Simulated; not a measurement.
# A failed many-body run on Boron (R-3m, 12 atoms a cell)

A first try at the G0W0 gap of Boron (R-3m, 12 atoms a cell), what the program said, and an input that works.

Method: G0W0 on PBE, plane waves, PAW.

### Step 1. Set-up

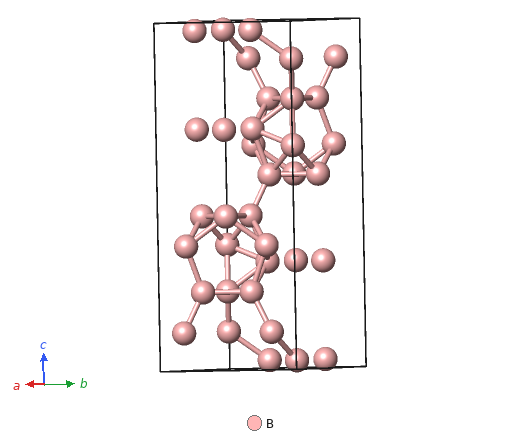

The cell as given, slightly off an axis (boron pink). This picture shows the conventional cell, with its axes. Bonds to atoms that aren't drawn are left out.

Structure file:

```cif
data_structure
_symmetry_space_group_name_H-M 'P 1'
_symmetry_Int_Tables_number 1
_cell_length_a 5.0643
_cell_length_b 5.0643
_cell_length_c 5.0643
_cell_angle_alpha 58.096
_cell_angle_beta 58.096
_cell_angle_gamma 58.096
_cell_volume 87.83
loop_
_atom_site_label
_atom_site_type_symbol
_atom_site_fract_x
_atom_site_fract_y
_atom_site_fract_z
_atom_site_occupancy
B1 B 0.01019 0.65361 0.01019 1
B2 B 0.01019 0.01019 0.65361 1
B3 B 0.65361 0.01019 0.01019 1
B4 B 0.98981 0.34639 0.98981 1
B5 B 0.34639 0.98981 0.98981 1
B6 B 0.98981 0.98981 0.34639 1
B7 B 0.22118 0.63060 0.22118 1
B8 B 0.22118 0.22118 0.63060 1
B9 B 0.63060 0.22118 0.22118 1
B10 B 0.77882 0.36940 0.77882 1
B11 B 0.36940 0.77882 0.77882 1
B12 B 0.77882 0.77882 0.36940 1
```

The cell and positions come from the Crystallography Open Database and are kept as given unless a step says otherwise. The default PAW set here is soft_2. Its files were made with PBE.

### Step 2. First try

Contents of input.yaml:

```yaml
crystal:
  lattice:
    - [2.45895, 1.4196754444, 4.1935]
    - [-2.45895, 1.4196754444, 4.1935]
    - [0.0, -2.8393508888, 4.1935]
  atoms:
    - { symbol: B, position: [0.01019, 0.65361, 0.01019] }
    - { symbol: B, position: [0.01019, 0.01019, 0.65361] }
    - { symbol: B, position: [0.65361, 0.01019, 0.01019] }
    - { symbol: B, position: [0.98981, 0.34639, 0.98981] }
    - { symbol: B, position: [0.34639, 0.98981, 0.98981] }
    - { symbol: B, position: [0.98981, 0.98981, 0.34639] }
    - { symbol: B, position: [0.22118, 0.6306, 0.22118] }
    - { symbol: B, position: [0.22118, 0.22118, 0.6306] }
    - { symbol: B, position: [0.6306, 0.22118, 0.22118] }
    - { symbol: B, position: [0.77882, 0.3694, 0.77882] }
    - { symbol: B, position: [0.3694, 0.77882, 0.77882] }
    - { symbol: B, position: [0.77882, 0.77882, 0.3694] }
kpoints:
  mp_grid: { grid: [2, 2, 2] }
hamiltonian:
  xc: pbe
scf:
  occupations: { method: fixed }
gw:
  n_empty_bands: 92
  ecut_chi: 60
  qp_bands: [v4, c4]
  qp_kpoints: band_edges
  screening: { model: ppm }
```

The run is started by

```sh
dft run input.yaml --threads 3 --pin off --max-ram 64512MiB --backend cuda --events-out ev --progress --plain --runs-dir out --devices 1 --max-vram 24GiB  # rebuilt from the run's record
```

Numbers of over 12 decimals in the logs are rounded to 6 here.

Log:

```text
Error: YAML parse error: error: line 30 column 23: unknown variant `ppm`, expected one of godby_needs, contour_deformation
  --> <input>:30:23
   |
28 |   qp_bands: [v4, c4]
29 |   qp_kpoints: band_edges
30 |   screening: { model: ppm }
   |                       ^ unknown variant `ppm`, expected one of godby_needs, contour_deformation
```

Wall time 0.02 s (3 threads of AMD EPYC 7R13 (Zen 3), shared host); peak memory 0.06 GiB.

Q: What is the fault?

The program refused the input before any cycle.

The program's message: “Error: YAML parse error: error: line 30 column 23: unknown variant `ppm`, expected one of godby_needs, contour_deformation”

The fault: unknown screening model. The program knows two models, a plasmon pole and contour deformation.

### Step 3. A better input

G0W0 replaces the xc potential by the self-energy, built once from these orbitals. Only a window of levels is corrected, while the sums run over the empty bands that the input names.

Changes to input.yaml since step 2:

```diff
@@ -19,3 +19,3 @@
 kpoints:
-  mp_grid: { grid: [2, 2, 2] }
+  mp_grid: { grid: [4, 4, 4] }
 hamiltonian:
@@ -25,6 +25,6 @@
 gw:
-  n_empty_bands: 92
-  ecut_chi: 60
+  n_empty_bands: 129
+  ecut_chi: 75.0
   qp_bands: [v4, c4]
   qp_kpoints: band_edges
-  screening: { model: ppm }
+  screening: { model: contour_deformation }
```

Log:

```text
GPUs: using 1 of 1 available (devices: 1).
[...]
device memory: the entry about to start is reckoned to put 1.0 GiB on a device that reports 70.9 GiB free (of which the cap on the GPU budget leaves the run 24.0 GiB)
GPU FFT provider: cuFFT
GPU libraries: cuBLAS 13.8.1, cuFFT 12.4.0, cuSOLVER 12.3.2
Crystal: 12 atoms, lattice volume = 87.835 Å³
Basis set: ecut = 420 eV, 1731 PW (Γ)
Bands: 30, of which v1, the nominal top of the filled ones, is band 18 counted from 1 (17 counted from 0)
Symmetry: 12 space group operations
[...]
k-points: 13 of 64
[...]
GPU buffer pool allocated for 46656 grid points (all kernels)
GPU transforms: local potential and band sums: pruned to the plane-wave sphere, on 36×36×36
[...]
SCF iter   1: F=—  HF=-1870.961735 eV  |F-HF|=—  |Δ(HF+E_count)|=         —  Δρ=6.65e-3  dr2=3.58e-2  ethr=1.77e-3  ⟨swp⟩=4.5  Hψ=1822  notcnv=0  defer=125
[...]
0    15      7.5989   -15.1955     1.7533   -13.2764  0.7878     7.4329     7.4331  root
     0    16      8.1023   -17.1261     2.5757   -14.3811  0.7811     7.9327     7.9330  root
     0    17      8.1023   -17.1261     2.5757   -14.3811  0.7811     7.9327     7.9330  root
     0    18      8.6120   -15.4628     1.3454   -14.2037  0.7950     8.6983     8.6983  root
     0    19     10.4680    -8.1579    -3.3879   -11.9486  0.8078    10.8718    10.8707  root
     0    20     13.4430    -7.3105    -5.3487   -13.4240  0.7643    14.2178    14.2078  root
     0    21     13.4430    -7.3105    -5.3487   -13.4240  0.7643    14.2178    14.2078  root
     0    22     13.6629    -8.2612    -4.6917   -13.7613  0.7763    14.4692    14.4712  root
[...]
12    19     11.5702    -7.9081    -4.0404   -12.5866  0.7960    12.2121    12.2084  root
    12    20     11.7181    -8.5208    -3.9933   -13.1995  0.7944    12.4079    12.4035  root
    12    21     11.7181    -8.5208    -3.9933   -13.1995  0.7944    12.4079    12.4035  root
    12    22     13.8092    -7.3827    -5.5765   -13.7133  0.7548    14.5697    14.5633  root
[key lines of the parts left out:]
SCF converged after 6 iterations
Free energy (F): -1870.952914 eV
Fermi energy:    8.969952 eV
```

It took 6.9 s on 1 × NVIDIA H100 80GB HBM3 (shared by 3 runs) with 3 threads; peak memory 1.2 GiB.

This step gave:

| Quantity | Value |
| --- | --- |
| bands summed | 147 |
| RPA ε∞ on this mesh (eigenvalues) | 7.565, 10.43, 10.43 |
| plane waves in the screening matrix | 137 |
| q-points in the mesh | 64 |
| G0W0 gap on the mesh | 1.782 eV |
| k of the valence top | -0.5, -0.5, -0.5 |
| k of the conduction bottom | 0, 0, 0 |
| starting gap on the mesh | 1.446 eV |
| Z at the valence top | 0.7971 |
| Z at the conduction bottom | 0.8078 |
| least direct G0W0 gap on the computed points | 2.172 eV |

The gap on the mesh goes from 1.45 eV to 1.78 eV, a correction of +0.34 eV, though a band edge has moved to another state.

### Step 4. What came out

| Item | Value |
| --- | --- |
| first try | refused after 0.02 s |
| better run | G0W0 gap on the mesh 1.78 eV (4×4×4 mesh, 129 empty bands, screening to 75 eV) |

In words: The second run differs in: mesh, empty bands, screening cutoff (eV) and frequency model. Bands and cutoff are finite, so the gap is not at the basis limit. The miss can reach some tenths of an eV and take either sign; the mesh is an error of its own.

[Paths, hosts, dates, memory and timing lines, banners, echoed tables and standing remarks are left out of the program output.]

[Logs are printed without paths, hosts, clocks, repeated set-up lines and the standing remarks that a program may print on its own settings, such as how far it seeks lower states.]

[Runs of the session that timed out or met a known fault of the program may be left out.]

[Cells called generated may have been cut or substituted from an entry of the Crystallography Open Database or the Materials Project.]

[Hosts, paths, dates, database ids (printed as entryN), source tags and the programs' standing remarks are cut or masked in the printed files.]
